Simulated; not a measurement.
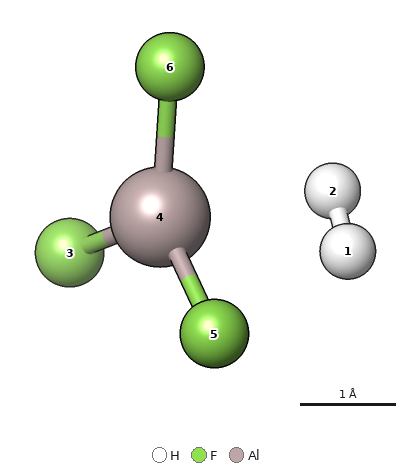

Figure 1. The starting structure (ball-and-stick view, seen at a tilt; atoms are numbered from 1 in the order of the input). Sticks mark near contacts. Bond lengths as drawn: Al–F 1.66 to 1.67 Å and H–H 0.78 Å.

## Run report: AlH2F3, geometry relaxation

AlH2F3, SMILES [H][H].F[Al](F)F, computed with RKS PBE0-D4/def2-TZVP.

Figures and captions count atoms from 1; the log counts them from 0 in places.

## Input
```yaml
crystal:
  periodic: [false, false, false]
  atoms:
    - {symbol: H, position_ang: [0.681884, 0.665544, -1.167147]}
    - {symbol: H, position_ang: [0.158165, 0.213705, -1.523095]}
    - {symbol: F, position_ang: [0.340946, -1.773201, 0.507109]}
    - {symbol: Al, position_ang: [-0.192679, -0.201434, 0.594358]}
    - {symbol: F, position_ang: [0.821169, 0.971676, 1.206892]}
    - {symbol: F, position_ang: [-1.809485, 0.123610, 0.381883]}
basis:
  gaussian: {orbitals: def2-TZVP}
hamiltonian: {xc: pbe0, dispersion: d4}
relax: {f_tol: 0.005, max_steps: 200}
```

Command:
```bash
dft run in.yaml --threads 4 --pin off --events-out ev --progress --plain --max-ram 9574MiB
```

## What the program printed
```
Functional definition: PBE0
  name "PBE0"
  cite "Adamo & Barone, J. Chem. Phys. 110, 6158 (1999) doi:10.1063/1.478522"
  cite "Perdew, Burke & Ernzerhof, Phys. Rev. Lett. 77, 3865 (1996) doi:10.1103/PhysRevLett.77.3865"
  parent pbe
  parameter a = 0.25
  parameter kappa = 0.804
  parameter beta = 0.06672455060314922
  exchange = (1 - a)*pbe_x(kappa = kappa, mu = beta*pi^2/3) + a*exact_x
  correlation = pbe_c(beta = beta)
835 factors; their error is unknown
mean field evaluation 1: about -14773.3616 eV, gradient 6.2e1 eV
mean field evaluation 2: about -14764.2174 eV, gradient 1.0e2 eV
mean field evaluation 4: about -14778.6287 eV, gradient 5.7e-1 eV
mean field evaluation 8: about -14778.6743 eV, gradient 1.5e-1 eV
mean field -14778.67428238 eV, -543.1062625323 hartree, gradient 3.0e-5 eV, S^2 0.000000; 0 other end points of the search recorded, 0 dependent functions left out
the calculation of the forces begins
reference -14778.67431089 eV, -543.1062635800 hartree; 21, 21 occupied and 121, 121 virtual orbitals, 835 factors
relax step   1: F+E_penalty+E_count = -14778.73863558 eV  Δ(F+E_penalty+E_count) = +0.000e0 eV  max|allowed force component| = 8.599e-1 eV/Å  Δτ_max = 0.0000 Å  (23 SCF iters, accepted)
these checks for a lower state are left out or cut short: starts, cluster_reference, orbital_swaps, neighbouring_geometries, increment
835 factors; their error is unknown
mean field evaluation 16: about -14778.5528 eV, gradient 5.8e0 eV
mean field -14778.69825895 eV, -543.1071436550 hartree, gradient 1.6e-5 eV, S^2 0.000000; 0 other end points of the search recorded, 0 dependent functions left out
the calculation of the forces begins
reference -14778.69828740 eV, -543.1071447005 hartree; 21, 21 occupied and 121, 121 virtual orbitals, 835 factors
relax step   2: F+E_penalty+E_count = -14778.76088641 eV  Δ(F+E_penalty+E_count) = -2.225e-2 eV  max|allowed force component| = 5.465e-1 eV/Å  Δτ_max = 0.1315 Å  (26 SCF iters, accepted)
these checks for a lower state are left out or cut short: starts, cluster_reference, orbital_swaps, neighbouring_geometries, increment
835 factors; their error is unknown
mean field -14778.70507832 eV, -543.1073942620 hartree, gradient 1.1e-5 eV, S^2 0.000000; 0 other end points of the search recorded, 0 dependent functions left out
the calculation of the forces begins
reference -14778.70510694 eV, -543.1073953141 hartree; 21, 21 occupied and 121, 121 virtual orbitals, 835 factors
relax step   3: F+E_penalty+E_count = -14778.76745559 eV  Δ(F+E_penalty+E_count) = -6.569e-3 eV  max|allowed force component| = 5.772e-1 eV/Å  Δτ_max = 0.0368 Å  (26 SCF iters, accepted)
these checks for a lower state are left out or cut short: starts, cluster_reference, orbital_swaps, neighbouring_geometries, increment
835 factors; their error is unknown
mean field evaluation 32: about -14778.7164 eV, gradient 1.1e-1 eV
mean field -14778.71640029 eV, -543.1078103368 hartree, gradient 2.5e-5 eV, S^2 0.000000; 0 other end points of the search recorded, 0 dependent functions left out
the calculation of the forces begins
reference -14778.71642889 eV, -543.1078113877 hartree; 21, 21 occupied and 121, 121 virtual orbitals, 835 factors
relax step   4: F+E_penalty+E_count = -14778.77891179 eV  Δ(F+E_penalty+E_count) = -1.146e-2 eV  max|allowed force component| = 4.445e-1 eV/Å  Δτ_max = 0.0327 Å  (26 SCF iters, accepted)
these checks for a lower state are left out or cut short: starts, cluster_reference, orbital_swaps, neighbouring_geometries, increment
835 factors; their error is unknown
mean field -14778.72740959 eV, -543.1082149212 hartree, gradient 2.6e-5 eV, S^2 0.000000; 0 other end points of the search recorded, 0 dependent functions left out
the calculation of the forces begins
reference -14778.72743829 eV, -543.1082159757 hartree; 21, 21 occupied and 121, 121 virtual orbitals, 835 factors
relax step   5: F+E_penalty+E_count = -14778.79049206 eV  Δ(F+E_penalty+E_count) = -1.158e-2 eV  max|allowed force component| = 1.388e-2 eV/Å  Δτ_max = 0.0343 Å  (27 SCF iters, accepted)
these checks for a lower state are left out or cut short: starts, cluster_reference, orbital_swaps, neighbouring_geometries, increment
835 factors; their error is unknown
mean field -14778.72731198 eV, -543.1082113341 hartree, gradient 2.4e-5 eV, S^2 0.000000; 0 other end points of the search recorded, 0 dependent functions left out
the calculation of the forces begins
reference -14778.72734068 eV, -543.1082123888 hartree; 21, 21 occupied and 121, 121 virtual orbitals, 835 factors
relax step   6: F+E_penalty+E_count = -14778.79060418 eV  Δ(F+E_penalty+E_count) = -1.121e-4 eV  max|allowed force component| = 4.816e-3 eV/Å  Δτ_max = 0.0074 Å  (28 SCF iters, accepted)
835 factors; their error is unknown
mean field evaluation 64: about -14778.7273 eV, gradient 4.1e-4 eV
```

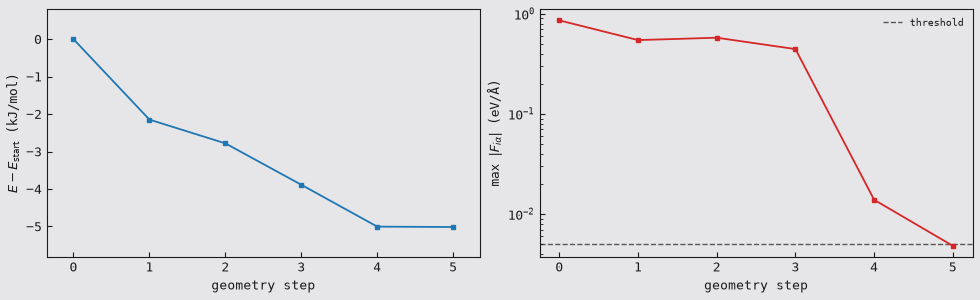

Figure 2. Progress of the relaxation, step by step (the first geometry is step 0 here and step 1 in the log).

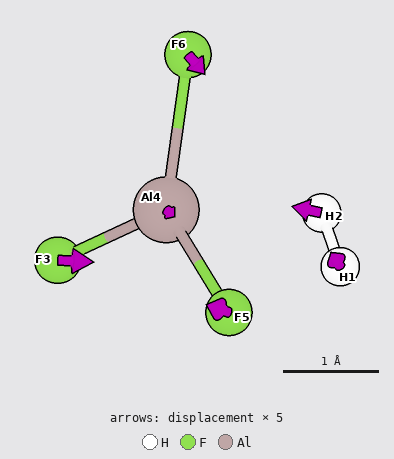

Figure 3. The starting structure with the displacements as pink arrows, magnified 5 times (ball-and-stick view, seen at a tilt). The two geometries are laid on each other by the best rigid fit. Over 5 geometry steps the energy falls by 5.01 kJ/mol. The largest force component goes from 0.86 to 0.0048 eV/Å. The largest move after the best rigid fit is that of F3, 0.079 Å. By element the largest moves are F 0.079 Å, H 0.067 Å, Al 0.028 Å. Among the contacts that change: Al4–F5 1.667 → 1.636 Å, Al4–F6 1.663 → 1.635 Å, H1–H2 0.778 → 0.758 Å. (Atoms are counted from 1 in the order of the input.)

```
mean field -14778.72731198 eV, -543.1082113341 hartree, gradient 2.3e-5 eV, S^2 0.000000; 1 other end points of the search recorded, 0 dependent functions left out
the calculation of the forces begins
reference -14778.72734068 eV, -543.1082123888 hartree; 21, 21 occupied and 121, 121 virtual orbitals, 835 factors
Total energy: -14778.79063288 eV, -543.1105383342 hartree
Atom 0 at     0.651355     0.630503    -1.183593 Å, force     0.003132     0.003500    -0.001430 eV/Å
Atom 1 at     0.136973     0.162515    -1.484863 Å, force    -0.001025    -0.001352    -0.004745 eV/Å
Atom 2 at     0.353663    -1.717273     0.452875 Å, force     0.001554    -0.001078     0.000640 eV/Å
Atom 3 at    -0.176619    -0.177742     0.595587 Å, force    -0.002542    -0.003049     0.004816 eV/Å
Atom 4 at     0.795799     0.956041     1.263331 Å, force    -0.000011     0.000256     0.000026 eV/Å
Atom 5 at    -1.761171     0.145857     0.356663 Å, force    -0.001108     0.001724     0.000692 eV/Å
Dipole moment:     0.098402     0.100716    -0.325430 e Å
```

## Trajectory as extended XYZ (Å, eV, eV/Å), 6 frames, from step=1 to step=6
```
6
Properties=species:S:1:pos:R:3:forces:R:3 step=1 energy=-14778.73864
H     0.6819    0.6655   -1.1671   -0.4255  -0.3741  -0.2619
H     0.1582    0.2137   -1.5231    0.3783   0.3098   0.3201
F     0.3409   -1.7732    0.5071   -0.2783   0.8280   0.0028
Al   -0.1927   -0.2014    0.5944    0.0193   0.0266   0.1505
F     0.8212    0.9717    1.2069   -0.5537  -0.6255  -0.2949
F    -1.8095    0.1236    0.3819    0.8599  -0.1648   0.0835
6
Properties=species:S:1:pos:R:3:forces:R:3 step=2 energy=-14778.76089
H     0.6272    0.5884   -1.1614    0.0119   0.0223  -0.1078
H     0.1103    0.1356   -1.4848    0.0507   0.0545   0.0899
F     0.3843   -1.7078    0.4016   -0.2302   0.5465   0.1928
Al   -0.1709   -0.1635    0.6169    0.0759  -0.0332  -0.1394
F     0.8103    0.9761    1.3125   -0.4171  -0.4668  -0.2429
F    -1.7612    0.1712    0.3151    0.5088  -0.1232   0.2074
6
Properties=species:S:1:pos:R:3:forces:R:3 step=3 energy=-14778.76746
H     0.6390    0.6011   -1.1939    0.0942   0.0920   0.0042
H     0.1203    0.1459   -1.5028   -0.0607  -0.0453   0.0274
F     0.3711   -1.7150    0.4339   -0.1732   0.5772   0.0280
Al   -0.1626   -0.1557    0.5839   -0.0455  -0.1681   0.2640
F     0.7994    0.9648    1.3319   -0.3416  -0.3875  -0.3663
F    -1.7672    0.1587    0.3470    0.5268  -0.0684   0.0428
6
Properties=species:S:1:pos:R:3:forces:R:3 step=4 energy=-14778.77891
H     0.6456    0.6111   -1.1855    0.0501   0.0498   0.0047
H     0.1224    0.1529   -1.4844   -0.0301  -0.0212   0.0005
F     0.3658   -1.7185    0.4368   -0.1431   0.4445   0.0448
Al   -0.1692   -0.1651    0.5898    0.0080  -0.0922   0.1367
F     0.8027    0.9659    1.2993   -0.2855  -0.3208  -0.2460
F    -1.7673    0.1536    0.3440    0.4006  -0.0601   0.0592
6
Properties=species:S:1:pos:R:3:forces:R:3 step=5 energy=-14778.79049
H     0.6520    0.6247   -1.1830   -0.0034  -0.0017  -0.0077
H     0.1306    0.1619   -1.4811    0.0093   0.0089  -0.0045
F     0.3579   -1.7152    0.4497   -0.0078   0.0068   0.0022
Al   -0.1753   -0.1764    0.5938   -0.0126  -0.0139   0.0077
F     0.7943    0.9558    1.2676    0.0069   0.0069   0.0003
F    -1.7596    0.1491    0.3530    0.0077  -0.0070   0.0019
6
Properties=species:S:1:pos:R:3:forces:R:3 step=6 energy=-14778.79060
H     0.6514    0.6305   -1.1836    0.0031   0.0035  -0.0014
H     0.1370    0.1625   -1.4849   -0.0010  -0.0014  -0.0047
F     0.3537   -1.7173    0.4529    0.0016  -0.0011   0.0006
Al   -0.1766   -0.1777    0.5956   -0.0025  -0.0030   0.0048
F     0.7958    0.9560    1.2633    0.0000   0.0003   0.0000
F    -1.7612    0.1459    0.3567   -0.0011   0.0017   0.0007
```

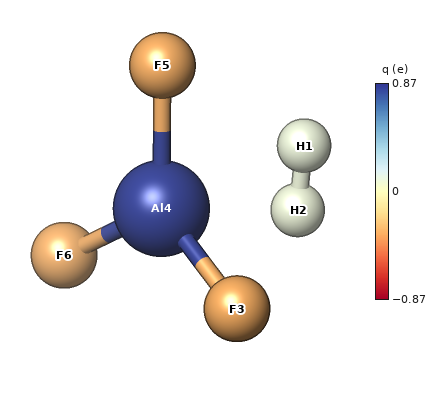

Figure 4. Mulliken charges, as the colour of each atom (ball-and-stick view, seen at a tilt; atoms are numbered from 1 in the order of the input; Mulliken charges depend strongly on the basis). By element: H +0.08, F −0.33 and Al +0.83 e.

## Results in brief

```csv
quantity,value
outcome,converged
total energy,−14778.7906 eV
mean-field energy,−14778.7273 eV
dispersion energy,−0.0633 eV
SCF solution under orbital rotations,stable
largest force (length of the vector) at the end,0.006 eV/Å
dipole moment,1.70 D
hardware,"4 threads of Intel Xeon @ 2.50GHz, 15 GiB of memory available, shared host"
wall time,7.5 s (CPU time 26 s)
peak memory,0.26 GiB
```
